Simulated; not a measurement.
# Charge state 0 of Ca_Al in AlN (P6_3mc), part 2 of 2

How does the lattice of AlN (P6_3mc) respond to Ca_Al at charge 0, and which states lie at the filling edge? The model is a cell of 96 host atoms with 1 Al taken out and 1 Ca put in.

Plane-wave PAW DFT, PBE; relaxation and single points of a defect supercell.

So far: The structure; Relaxing the atoms, PBE.

### Step 2. Relaxing the atoms, PBE (continued)

Level of this step: plane-wave PAW DFT, PBE; relaxation of all atoms of a defect supercell.

The steps of the relaxation:

```tsv
step	energy less that of the first step (eV)	largest force component (eV/Å)
1	0.0000	6.7153
2	-4.5101	2.6146
3	-6.1160	0.1953
4	-6.1156	0.2925
5	-6.1400	0.0491
6	-6.1416	0.0210
7	-6.1420	0.0063
```

Relaxation step 4 was tried and not accepted.

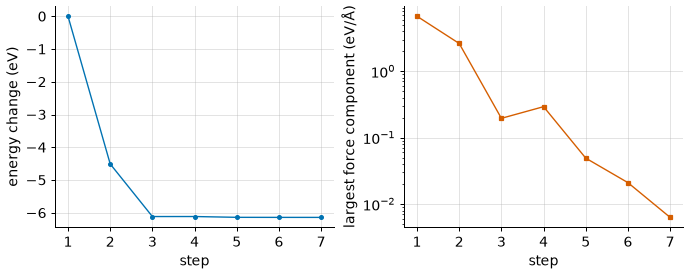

Energy and largest force along the relaxation.

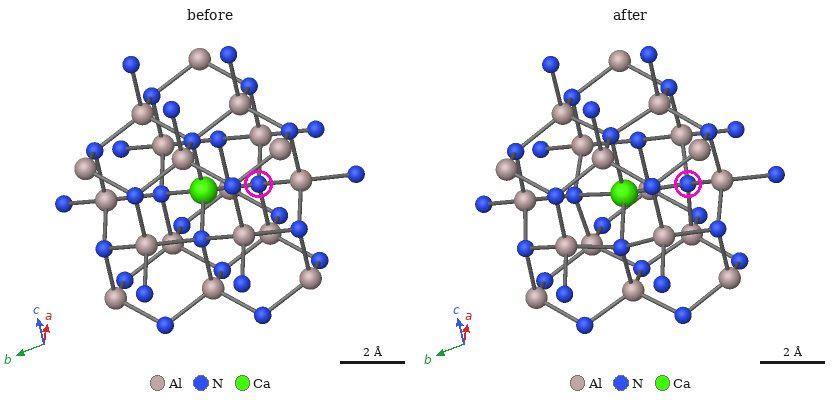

Before and after: the atoms that start within 5 Å of the centre. N83, which moves most, is ringed if it is among them.

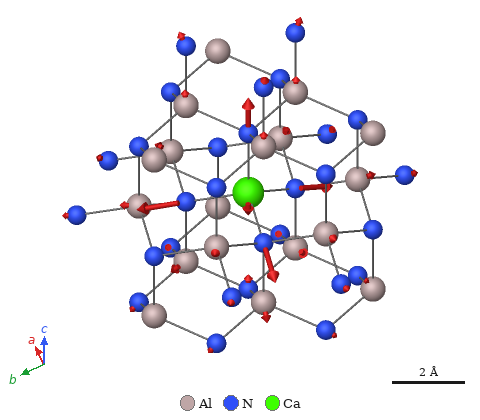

Displacements in the relaxation from the typed sites near the centre, exaggerated, the mean shift taken out; the longest in the cell stands for 0.34 Å.

The atoms that moved most (Å, from the sites as typed, ahead of the random displacement, the mean shift of all atoms taken out):

```tsv
atom	dx	dy	dz	length
N83	0.275	-0.159	-0.109	0.336
N84	-0.001	0.317	-0.110	0.335
N82	-0.269	-0.155	-0.108	0.329
N92	0.000	0.000	0.240	0.240
Ca77	0.004	0.002	-0.103	0.103
Al74	0.054	-0.031	-0.061	0.087
Al75	0.000	0.062	-0.061	0.087
Al73	-0.053	-0.031	-0.057	0.084
```

The largest force component ends at 0.0063 eV/Å, within the tolerance of 0.01 eV/Å. The energy fell by 6.14 eV, counted from the randomly displaced start.

Neighbours of Ca77 at the end:

```tsv
atom	distance (Å)
N82	2.205
N83	2.206
N84	2.206
N92	2.257
N80	2.937
Al74	3.094
Al75	3.094
Al73	3.095
```

### Step 3. Levels and charges at this geometry

This run also reports how far each state near the gap is spread, and the spin density at the nuclei.

The input, q0_M1.point/input.yaml:

```yaml
crystal:
  checkpoint: "../q0_M1.relax_smeared.run"
  host: checkpoint
basis:
  ecutwfc: 420
  xc_grid: 2
hamiltonian:
  xc: pbe
kpoints:
  mp_grid: { grid: [1, 1, 1] }
magnetization:
  spin_polarized: true
  initial_magnetization: 1
  spin_locking: { lock_magnetization: hard }
scf:
  occupations: { method: fermi_dirac, width: 0.01 }
  max_iter: 80
output:
  forces: true
  eigenvalues: true
  charged_corrections:
    epsilon: [4.48, 4.48, 4.7]
    static_epsilon: [8.29, 8.29, 9.84]
    defect_position: [0.666667, 0.666667, 0.500109]
  eigenstates: { localisation: true }
  populations: true
  efg: {}
  band_densities: [{ bands: [v1, v1] }, { bands: [c1, c1] }]
  write_density: true
  write_potential: true
  volumetric_format: npy
checkpoint:
  read: "../q0_M1.relax_smeared.run"
  write: "../q0_M1.point.run"
  compress: false
  write_wavefunctions: false
  write_every: 100000
```

Run with:

```bash
$ dft run input.yaml --threads 4 --pin off --max-ram 9420MiB --backend cpu --events-out ev --progress --plain --runs-dir out
```

Numbers of over 12 decimals in the logs are rounded to 6 here.

The log of the run:

```text
[...]
crystal.checkpoint: the structure is that of <dir>, a `relax` run, at its step 7: its result, under pbe at a charge of 0 e; 96 atoms read, 0 with a starting moment; crystal.structure_sha256 for this input is
[...]
Crystal: 96 atoms, lattice volume = 1021.939 Å³
Basis set: ecut = 420 eV, 20001 PW (Γ), exchange–correlation on 150×150×144 points (8 copies of the dense FFT grid, shifted against one another)
Bands: 292, of which v1, the nominal top of the filled ones, is band 196 counted from 1 (195 counted from 0)
Symmetry: 1 space group operations
[...]
k-points: 1
[...]
Stability of the state it starts from, as read at its close in the collinear treatment: not read negative (Ritz values of 1 − χ₀K, real part plus size of imaginary part, from 0.81 to 1.0, by its mixing steps under no symmetry); [...]
Starting moments: Σ|m| = 1 μB on 96 of 96 sites; this step starts from the density that it was given
[...]
SCF iter   1: F=—  HF=-45638.859778 eV  |F-HF|=—  |Δ(HF+E_count)|=         —  Δρ=1.39e-6 (↑1.97e-7 ↓1.39e-6)  dr2=3.55e-8  dr2_m=4.69e-9  M=1.000 μB ∫|m|=1.087 μB  β_m=0.30  ethr=2.87e-11  ⟨swp⟩=3.0  Hψ=1360  notcnv=0
[...]
spin=Collinear: Kerker preconditioning applied to the charge; magnetization (m = ρ↑ − ρ↓) channel mixes plain (no charge-response kernel on spin).
SCF iter   2: F=—  HF=-45638.859778 eV  |F-HF|=—  |Δ(HF+E_count)|=   2.42e-9  Δρ=2.79e-6 (↑2.16e-7 ↓2.79e-6)  dr2=1.54e-7  dr2_m=1.68e-8  M=1.000 μB ∫|m|=1.087 μB  β_m=0.20  ethr=9.08e-12  ⟨swp⟩=5.5  Hψ=2163  notcnv=0  recentre
SCF iter   3: F=-45638.859778 eV  HF=-45638.859778 eV  |F-HF|=1.44e-9  |Δ(HF+E_count)|=   2.69e-9  Δρ=4.00e-7 (↑1.54e-7 ↓4.00e-7)  dr2=2.73e-9  dr2_m=4.78e-10  M=1.000 μB ∫|m|=1.087 μB  ethr=9.08e-12  ⟨swp⟩=4.0  Hψ=2181  notcnv=0
SCF 1 converged in 3 iterations: F = -45638.859778 eV  dr2 = 2.73e-9
[...]
SCF converged after 3 iterations
[...]
Magnetization: 1.0000 μB (196.0000 up, 195.0000 down)
Absolute magnetization: 1.0907 μB (∫|ρ↑−ρ↓|, with the PAW one-centre terms)
[...]
Per-site moments (μB) at R_I (Å): [(-6.031733737547661e-5, 0.782344), (-5.468490659081574e-5, 0.782291), (-2.9000839430359472e-5, 0.781806), [... 93 left out ...]
Free energy (F): -45638.859778 eV
[...]
Internal energy: -45638.845247 eV  (E = F + TS)
E sigma→0 (E₀):  -45638.852512 eV
Entropy (-TS):   -0.014531 eV (-0.151 meV/atom)
Fermi energy:    7.237332 (↑ 9.132866, ↓ 7.237325) eV
[...]
--- Forces (eV/Å), atoms counted from 1 ---
  atom   1  Al     0.00010860     0.00166645    -0.00042060
  atom   2  Al    -0.00003287    -0.00210039    -0.00107676
  [... 71 atoms left out ...]
  atom  74  Al    -0.00038265    -0.00015634    -0.00289026
  [... 2 atoms left out ...]
  atom  77  Ca     0.00128580     0.00025134     0.00627722
  [... 2 atoms left out ...]
  atom  80  N      0.00146001    -0.00031347     0.00130470
  [... 1 atom left out ...]
  atom  82  N     -0.00380925    -0.00244648    -0.00144288
  atom  83  N     -0.00071545    -0.00073736    -0.00585842
  atom  84  N     -0.00024616     0.00047314     0.00006914
  atom  85  Al     0.00065498    -0.00085360    -0.00010439
  atom  86  Al     0.00150564    -0.00116281     0.00121986
  atom  87  Al     0.00068271     0.00084637     0.00195599
  [... 4 atoms left out ...]
  atom  92  N     -0.00225165     0.00086391    -0.00119378
  [... 4 atoms left out ...]
  max |Σ_I F_I| component: 8.62e-4 eV/Å
--- PAW observables at the nuclei: V_zz in 10²¹ V/m², potentials from the cell's mean, atoms counted from 1 ---
  [... 146 lines on atoms farther from the defect left out ...]
  atom  74  Al V_zz =    +0.754742   η = 0.7880   by run symmetry: allowed
            electrostatic potential = -1231.085095 V   contact ρ = 10081.424787 e/Å³   contact ρ_s (e/Å³): all electrons -0.046629, valence -0.047342
  [... 4 lines on atoms farther from the defect left out ...]
  atom  77  Ca V_zz =    -1.010647   η = 0.3321   by run symmetry: allowed
[...]
atom  80  N  V_zz =    +0.281070   η = 0.1602   by run symmetry: allowed
[...]
atom  82  N  V_zz =    +0.888812   η = 0.2303   by run symmetry: allowed
[...]
atom  83  N  V_zz =    +1.138460   η = 0.2056   by run symmetry: allowed
[...]
atom  84  N  V_zz =    +1.104916   η = 0.2088   by run symmetry: allowed
[...]
atom  85  Al V_zz =    -1.261103   η = 0.1607   by run symmetry: allowed
[...]
atom  86  Al V_zz =    -1.258766   η = 0.1423   by run symmetry: allowed
[...]
atom  87  Al V_zz =    -1.260677   η = 0.1457   by run symmetry: allowed
[...]
atom  92  N  V_zz =    -1.966778   η = 0.0028   by run symmetry: allowed
[...]
--- Band table (eV) ---
[...]
--- Löwdin populations: 96 sites ---
  site symbol       q [e]    m [muB]
     0     Al      1.9010    -0.0010
     1     Al      1.9010    -0.0009
  [... 71 atoms left out ...]
    73     Al      1.9437    -0.0052
  [... 2 atoms left out ...]
    76     Ca      8.1793     0.0072
  [... 2 atoms left out ...]
    79      N      6.0127     0.0196
  [... 1 atom left out ...]
    81      N      6.0611     0.2256
    82      N      6.0528     0.2448
    83      N      6.0539     0.2422
    84     Al      1.9384    -0.0000
    85     Al      1.9387     0.0000
    86     Al      1.9387    -0.0000
  [... 4 atoms left out ...]
    91      N      6.1348     0.0049
  [... 4 atoms left out ...]
  spilling = 0.008452 (of n_electrons = 391.000000)
--- Band densities, each state counted as filled ---
  window                                       electrons  max residual (eV)  cut levels
  bands: [v1, v1]                    1.000000 + 1.000000             6.8e-9           0
  bands: [c1, c1]                    1.000000 + 1.000000             6.3e-7           0
```

It took 28 s on 4 threads of Arm Neoverse V1, shared host; peak memory 1.8 GiB; 1.8 min of CPU time.

In the SCF lines HF is the Harris–Foulkes energy and dr2 the Hartree energy of the density residual, in eV; the loop may stop once dr2 is under the threshold and the program's other checks hold. Hψ counts applications of the Hamiltonian.

From eigenstates.tsv, first k-point; energies on the run's zero. The participation number counts the atoms that a state is spread over, of 96; bands count from 0.

```tsv
spin	band	energy (eV)	occupation	participation	largest share on	share
down	190	6.827	1.00	59.1	N92	0.03
down	191	6.833	1.00	14.2	N83	0.14
down	192	6.957	1.00	30.0	N92	0.14
down	193	7.194	0.99	7.1	N92	0.35
down	194	7.236	0.54	5.7	N82	0.38
down	195	7.238	0.48	5.8	N83	0.31
down	196	11.118	0.00	94.3	N80	0.01
down	197	12.028	0.00	75.9	Ca77	0.05
down	198	12.029	0.00	75.9	Ca77	0.05
down	199	12.211	0.00	52.6	Ca77	0.08
down	200	12.211	0.00	52.5	Ca77	0.08
up	190	6.808	1.00	52.9	N83	0.04
up	191	6.809	1.00	54.8	N92	0.03
up	192	6.875	1.00	10.1	N83	0.22
up	193	6.889	1.00	8.7	N82	0.30
up	194	6.945	1.00	32.6	N92	0.13
up	195	7.157	1.00	6.2	N92	0.38
up	196	11.109	0.00	94.3	N80	0.01
up	197	12.025	0.00	75.2	Ca77	0.05
up	198	12.025	0.00	75.2	Ca77	0.05
up	199	12.203	0.00	51.8	Ca77	0.08
up	200	12.203	0.00	51.5	Ca77	0.08
```

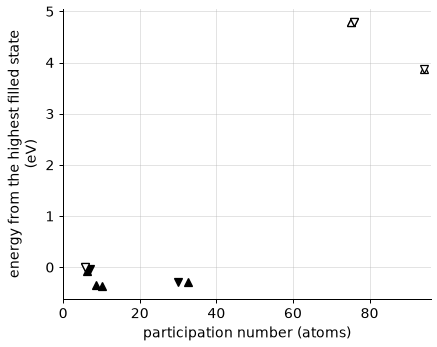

States next to the filling edge at the first k-point: energy against spread. Filled marks are occupied, open marks empty; triangles up and down are the spins.

Löwdin populations of the atoms near the centre, and their excess over far atoms of the same element, which can also hold differences between inequivalent host sites (the log counts sites from 0):

```tsv
atom	distance from the centre (Å)	electrons	excess
Ca77	0.10	8.179	-
N92	2.16	6.135	0.106
N83	2.23	6.053	0.024
N82	2.24	6.061	0.032
N84	2.24	6.054	0.025
N80	3.04	6.013	-0.016
Al86	3.14	1.939	0.032
Al87	3.14	1.939	0.032
```

The largest moments in the atoms' spheres: N83 0.16, N84 0.16, N82 0.15, Ca77 0.03, N58 0.02, N10 0.02 μB.

Contact couplings A = (2/3) μ0 ge μB gN μN ρs / (2S h), for each element's most abundant magnetic isotope:

```tsv
atom	isotope	distance from the centre (Å)	contact spin density (e/Å³)	A (MHz)
Ca77	43Ca	0.10	-0.205	9.2
Al78	27Al	3.19	-0.0467	-8.1
Al74	27Al	3.17	-0.0466	-8.1
Al52	27Al	3.19	-0.0465	-8.0
Al28	27Al	3.19	-0.0462	-8.0
Al75	27Al	3.18	-0.0462	-8.0
Al54	27Al	3.20	-0.0460	-7.9
Al73	27Al	3.18	-0.0432	-7.5
Al30	27Al	3.20	-0.0430	-7.4
Al76	27Al	3.20	-0.0430	-7.4
```

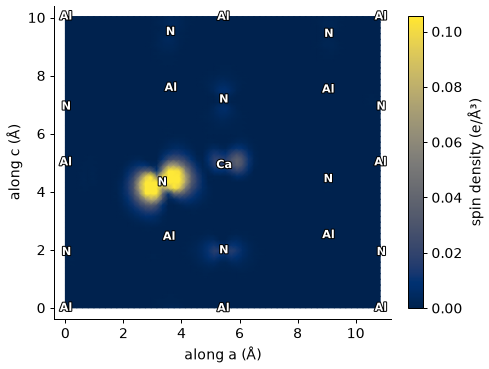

Spin density in the ac plane at fractional y = 0.667, through the centre, with atoms of Al and N and Ca within 0.45 Å of it.

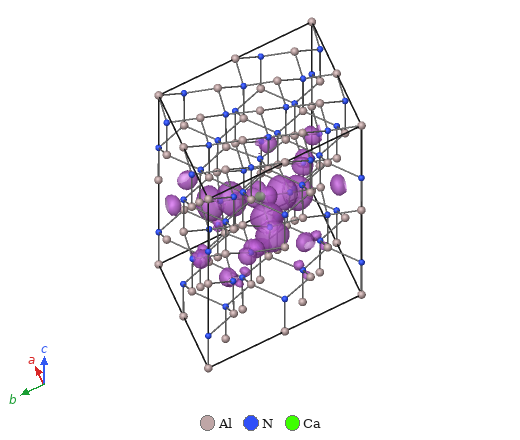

Surface of spin density = 0.0087 e/Å³, which holds about 70 % of the integral of its size.

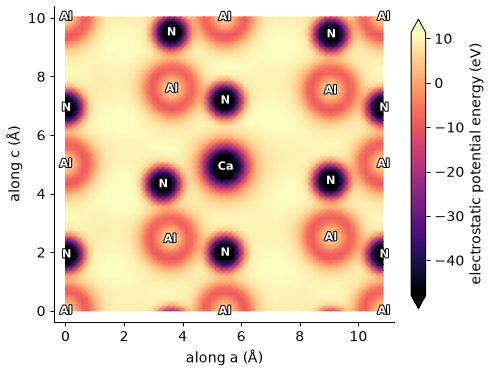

Electrostatic potential energy in the ac plane at fractional y = 0.667, through the centre, with atoms of Al and N and Ca within 0.45 Å of it. With pseudopotentials it is smooth inside the atoms' cores, unlike the true potential.

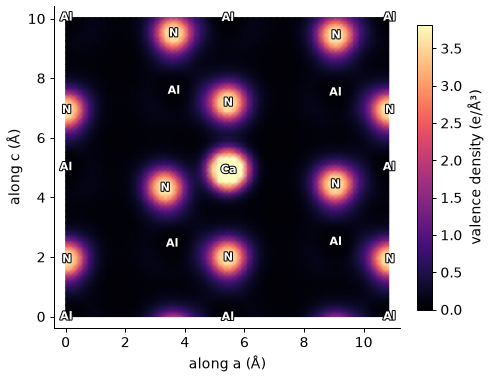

Valence density in the ac plane at fractional y = 0.667, through the centre, with atoms of Al and N and Ca within 0.45 Å of it. It is the smooth field of the valence electrons, not physical close to the nuclei.

From the caveats of place-levels on the PBE run of this state at the zone centre alone, each cut to its opening words:

- charge 0 (1 μB): its only k-point is the zone centre, where a defect's energies can be off by tenths of an eV or more
- charge 0 (1 μB): its displacements don't fall off away from the defect: farther atoms stand 0.013 Å off the host's places

### Step 4. Summary of results

```yaml
charge: 0
total_moment: 1.00 μB, locked in the input
energy_gained_in_the_first_finished_relaxation_of_this_state_as_set_up: 6.14 eV, from the randomly displaced start
largest_displacement_from_the_ideal_sites: 0.34 Å
neighbours_of_ca77: N 2.21, N 2.21, N 2.21, N 2.26, N 2.94, Al 3.09, Al 3.09, Al 3.10 Å
move_of_ca77_off_its_site: 0.10 Å
states_at_the_filling_edge: filled in part
largest_moment_in_an_atom_s_sphere: 0.16 μB on N83; 2 others come within a tenth of that
```

What this shows: At charge 0 the cell relaxes by 6.14 eV from its start (a figure that depends in part on that start) in its first finished relaxation; after the last one (PBE) atoms stand up to 0.34 Å from the ideal sites. place-levels (PBE) holds charge 0 at 1 μB. The energy fell by 6.142 eV from the randomly displaced start; against the sites as typed, N83 ends farthest off, by 0.34 Å, once the mean shift is taken out. Under PBE at the zone centre alone, some levels at the filling edge are filled in part, under a smearing of 0.01 eV. Keep in mind: sampling at the zone centre alone can move energies of charged and open-shell states by tenths of an eV or more in cells of this size; PBE makes the gap too small and tends to spread out bound carriers.

[Logs are printed without paths, hosts, clocks, repeated set-up lines and the standing remarks that a program may print on its own settings, such as how far it seeks lower states.]

[Hosts, paths, dates, database ids (printed as entryN), source tags and the programs' standing remarks are cut or masked in the printed files.]

[A defect's name tells the site on which it was built; relaxed atoms can leave that site.]

[For some hosts the program warned that the k-mesh of the response run may be too coarse for force constants and the static dielectric constant; such warnings are not shown here.]
